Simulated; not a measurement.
**Two runs on LiCNO**

System: LiCNO (R3m, 4 atoms in the cell).
Method of the first run: DFT LDA, scalar-relativistic, plane waves, PAW, no spin polarisation.

The structure derives from a Materials Project entry. Text and figures count atoms from 1; the logs count them from 0 in places.

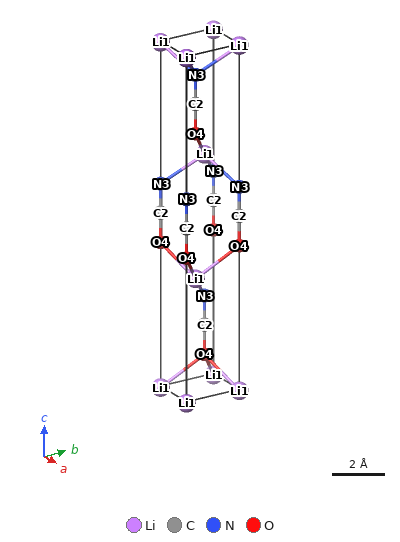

Fig. 1: The input geometry (ball-and-stick view of the cell 3 times as large as that of the calculation, set on its symmetry axes, seen slightly off an axis; atoms are numbered from 1 in the order of the input).

**The input, the first run**
```yaml
crystal:
  lattice:
    - [1.57385, 0.9086627212, 4.6111333333]
    - [-1.57385, 0.9086627212, 4.6111333333]
    - [0.0, -1.8173254423, 4.6111333333]
  atoms:
    - { symbol: Li, position: [0.0044935223, 0.0044935223, 0.0044935223] }
    - { symbol: C, position: [0.497791382, 0.497791382, 0.497791382] }
    - { symbol: "N", position: [0.413681784, 0.413681784, 0.413681784] }
    - { symbol: O, position: [0.5840333117, 0.5840333117, 0.5840333117] }
basis:
  ecutwfc: 520.0
kpoints:
  mp_grid: { grid: [9, 9, 9] }
hamiltonian:
  xc: lda
scf:
  occupations: { method: gaussian, width: 0.05 }
output:
  forces: true
  stress: true
  eigenvalues: true
```

Command:
```bash
dft run input.yaml --threads 1 --pin off --max-ram 2048MiB --backend cpu --events-out ev --progress --plain --runs-dir out
```

Hardware: 1 thread of Intel Xeon (Granite Rapids), 32 GiB of memory available, shared host.

**Output, shortened to warnings, some set-up lines, iterations and results (the first run)**
```
Basis set: ecut = 520 eV, 1055 PW (Γ), FFT grids on a1−a3, a2−a3, a3
Symmetry: 6 space group operations
k-points: 85 of 729 (time reversal used)
Initial density: superposition of atomic densities (neutral atoms: chi_scale 0, normalization atom), corrected by the library's trained network
[...]
SCF iter   1: F=—  HF=-1375.115892 eV  |F-HF|=—  |Δ(HF+E_count)|=         —  Δρ=1.21e-2  dr2=5.32e-2  ethr=1.77e-3  ⟨swp⟩=5.9  Hψ=6138  notcnv=0
SCF iter   2: F=—  HF=-1375.096940 eV  |F-HF|=—  |Δ(HF+E_count)|=   1.90e-2  Δρ=3.64e-3  dr2=2.65e-3  ethr=2.95e-4  ⟨swp⟩=2.8  Hψ=2812  notcnv=0
SCF iter   3: F=—  HF=-1375.095364 eV  |F-HF|=—  |Δ(HF+E_count)|=   1.58e-3  Δρ=9.36e-4  dr2=1.62e-4  ethr=1.47e-5  ⟨swp⟩=2.1  Hψ=1279  notcnv=0
SCF iter   4: F=—  HF=-1375.095288 eV  |F-HF|=—  |Δ(HF+E_count)|=   7.67e-5  Δρ=1.04e-4  dr2=2.00e-6  ethr=9.00e-7  ⟨swp⟩=2.1  Hψ=1801  notcnv=0
SCF iter   5: F=—  HF=-1375.095286 eV  |F-HF|=—  |Δ(HF+E_count)|=   1.78e-6  Δρ=2.47e-5  dr2=1.14e-7  ethr=1.11e-8  ⟨swp⟩=2.0  Hψ=1621  notcnv=0
SCF iter   6: F=-1375.095286 eV  HF=-1375.095286 eV  |F-HF|=2.64e-9  |Δ(HF+E_count)|=   1.59e-8  Δρ=3.23e-6  dr2=3.57e-9  ethr=5.56e-10  ⟨swp⟩=4.3  Hψ=3906  notcnv=0
SCF 1 converged in 6 iterations: F = -1375.095286 eV  dr2 = 3.57e-9
SCF converged after 6 iterations
Free energy (F): -1375.095286 eV
Harris-Foulkes:  -1375.095286 eV  (|F-HF|=2.64e-9)
Internal energy: -1375.095286 eV  (E = F + TS)
E sigma→0 (E₀):  -1375.095286 eV
Fermi energy:    4.779907 eV
--- Per-component energies (eV) ---
  E_band       = -161.424881
  E_kinetic    = 417.699206
  E_local      = -948.461361  (includes V_loc(G=0)·N_el)
  E_nonlocal   = 96.564732
  E_hartree    = 294.872652
  E_xc         = -187.719571
  E_vxc        = -238.996744  (∫ρ·V_xc dr)
  E_paw        = -377.325213  (= ΣΔE_a)
  E_vpaw       = -77.977179  (= ΣTr[D̂ρ^β])
  E_aug_tail   = 0.000686  (compensation charges beyond the density's cutoff)
  E_ewald      = -670.966214
  E_core_change = 0.239798  (= ΣΔE_core)
  E_smearing   = -0.000000  (= −TS)
  E_closure    = 0.000000  (closes the sum)
  Σ components = -1375.095286   (vs F -1375.095286, Δ=0.00e0)
--- Forces (eV/Å), atoms counted from 1 ---
  atom   1  Li     0.00000000     0.00000000     0.01977532
  atom   2  C      0.00000000     0.00000000     0.46795280
  atom   3  N     -0.00000000    -0.00000000    -2.12247630
  atom   4  O      0.00000000     0.00000000     1.63467508
  max |Σ_I F_I| component: 7.31e-5 eV/Å
--- Stress (GPa, compression-positive) ---
       -0.590691       0.000000       0.000000
        0.000000      -0.590691       0.000000
        0.000000       0.000000      19.632299
  P = ⅓ Tr σ = 6.1503 GPa (61.503 kbar)
```

For the second run the input was changed thus:
```diff
-    - [1.57385, 0.9086627212, 4.6111333333]
-    - [-1.57385, 0.9086627212, 4.6111333333]
-    - [0.0, -1.8173254423, 4.6111333333]
+    - [1.5551, 0.8978374036, 4.5361666667]
+    - [-1.5551, 0.8978374036, 4.5361666667]
+    - [0.0, -1.7956748072, 4.5361666667]
+  write_density: true
+  write_potential: true
+  elf: true
+  volumetric_format: npy
```

Predict how the results change.

With the same functional and potentials, the second run lies 30.6 meV per atom higher. The gap on the mesh goes from 4.73 to 4.86 eV. The pressure goes from 6.15 to 14.73 GPa. The largest force goes from 2.122 to 4.329 eV/Å. The volume per atom goes from 9.89 to 9.50 Å³. The number of SCF iterations is the same. The plane waves at Γ go from 1055 to 1013.

**Output, shortened to warnings, some set-up lines, iterations and results (the second run)**
```
Basis set: ecut = 520 eV, 1013 PW (Γ), FFT grids on a1−a2, a2, −a2+a3
Symmetry: 6 space group operations
k-points: 85 of 729 (time reversal used)
Initial density: superposition of atomic densities (neutral atoms: chi_scale 0, normalization atom), corrected by the library's trained network
[...]
SCF iter   1: F=—  HF=-1374.993568 eV  |F-HF|=—  |Δ(HF+E_count)|=         —  Δρ=1.27e-2  dr2=5.43e-2  ethr=1.77e-3  ⟨swp⟩=6.0  Hψ=6116  notcnv=0
SCF iter   2: F=—  HF=-1374.974383 eV  |F-HF|=—  |Δ(HF+E_count)|=   1.92e-2  Δρ=3.79e-3  dr2=2.68e-3  ethr=3.02e-4  ⟨swp⟩=3.0  Hψ=2890  notcnv=0
SCF iter   3: F=—  HF=-1374.972823 eV  |F-HF|=—  |Δ(HF+E_count)|=   1.56e-3  Δρ=9.73e-4  dr2=1.56e-4  ethr=1.49e-5  ⟨swp⟩=2.0  Hψ=1214  notcnv=0
SCF iter   4: F=—  HF=-1374.972746 eV  |F-HF|=—  |Δ(HF+E_count)|=   7.64e-5  Δρ=1.05e-4  dr2=2.14e-6  ethr=8.68e-7  ⟨swp⟩=2.0  Hψ=1798  notcnv=0
SCF iter   5: F=—  HF=-1374.972744 eV  |F-HF|=—  |Δ(HF+E_count)|=   2.10e-6  Δρ=2.56e-5  dr2=9.23e-8  ethr=1.19e-8  ⟨swp⟩=2.6  Hψ=1803  notcnv=0
SCF iter   6: F=-1374.972744 eV  HF=-1374.972744 eV  |F-HF|=2.68e-9  |Δ(HF+E_count)|=   1.26e-8  Δρ=3.53e-6  dr2=3.90e-9  ethr=5.13e-10  ⟨swp⟩=6.2  Hψ=6723  notcnv=0
SCF 1 converged in 6 iterations: F = -1374.972744 eV  dr2 = 3.90e-9
SCF converged after 6 iterations
Free energy (F): -1374.972744 eV
Harris-Foulkes:  -1374.972744 eV  (|F-HF|=2.68e-9)
Internal energy: -1374.972744 eV  (E = F + TS)
E sigma→0 (E₀):  -1374.972744 eV
Fermi energy:    5.195619 eV
--- Per-component energies (eV) ---
  E_band       = -157.076578
  E_kinetic    = 420.869696
  E_local      = -940.448941  (includes V_loc(G=0)·N_el)
  E_nonlocal   = 97.625501
  E_hartree    = 291.750690
  E_xc         = -188.424981
  E_vxc        = -239.912756  (∫ρ·V_xc dr)
  E_paw        = -377.968038  (= ΣΔE_a)
  E_vpaw       = -78.712376  (= ΣTr[D̂ρ^β])
  E_aug_tail   = 0.000686  (compensation charges beyond the density's cutoff)
  E_ewald      = -678.617155
  E_core_change = 0.239798  (= ΣΔE_core)
  E_smearing   = -0.000000  (= −TS)
  E_closure    = -0.000000  (closes the sum)
  Σ components = -1374.972744   (vs F -1374.972744, Δ=0.00e0)
--- Forces (eV/Å), atoms counted from 1 ---
  atom   1  Li     0.00000000     0.00000000    -0.00577991
  atom   2  C      0.00000000    -0.00000000     0.89506158
  atom   3  N      0.00000000     0.00000000    -4.32865503
  atom   4  O      0.00000000    -0.00000000     3.43930080
  max |Σ_I F_I| component: 7.26e-5 eV/Å
--- Stress (GPa, compression-positive) ---
        0.700950       0.000000      -0.000000
        0.000000       0.700950      -0.000000
       -0.000000      -0.000000      42.778204
  P = ⅓ Tr σ = 14.7267 GPa (147.267 kbar)
```

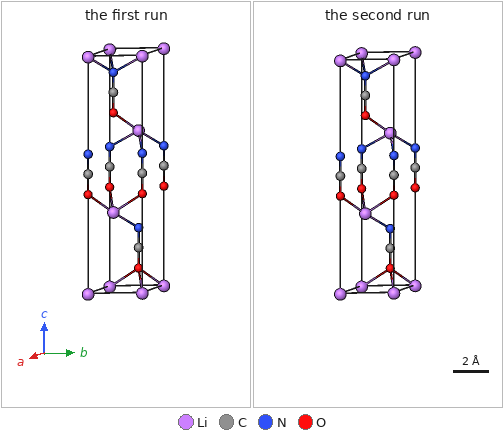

Fig. 2: The two input geometries at one scale (ball-and-stick view of the cell 3 times as large as that of the calculation, set on its symmetry axes, seen slightly off an axis). No atom moves by more than 0.005 Å relative to the cell. The volume changes by −4.0 %, with a = b 3.148 → 3.110 Å (−1.2 %), c 13.833 → 13.609 Å (−1.6 %). Among the contacts that change: Li–O 2.181 → 2.152 Å, Li–N 2.099 → 2.071 Å, C–O 1.193 → 1.174 Å, C–N 1.164 → 1.145 Å.

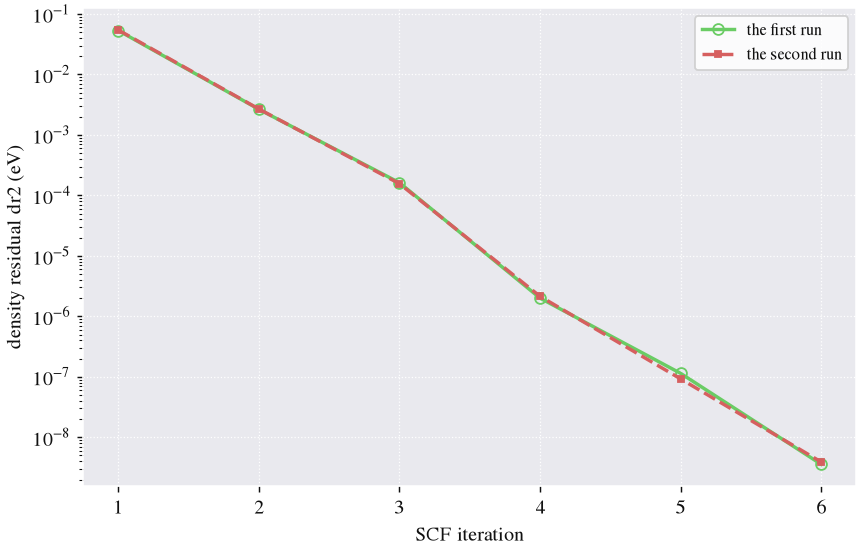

Fig. 3: Convergence of the two runs: density residual dr2 against the SCF iteration. The first run takes 6 iterations in all, and the second run takes 6.

**The two runs side by side**

```csv
quantity,the first run,the second run
outcome,converged,converged
free energy per atom (eV),−343.7738,−343.7432
gap on the mesh (eV),4.73,4.86
pressure (GPa),6.15,14.73
volume per atom (Å³),9.89,9.50
largest force (eV/Å),2.122,4.329
SCF iterations,6,6
irreducible k-points,85,85
plane waves at Γ,1055,1013
wall time (shared host),2.4 s,3.3 s
```
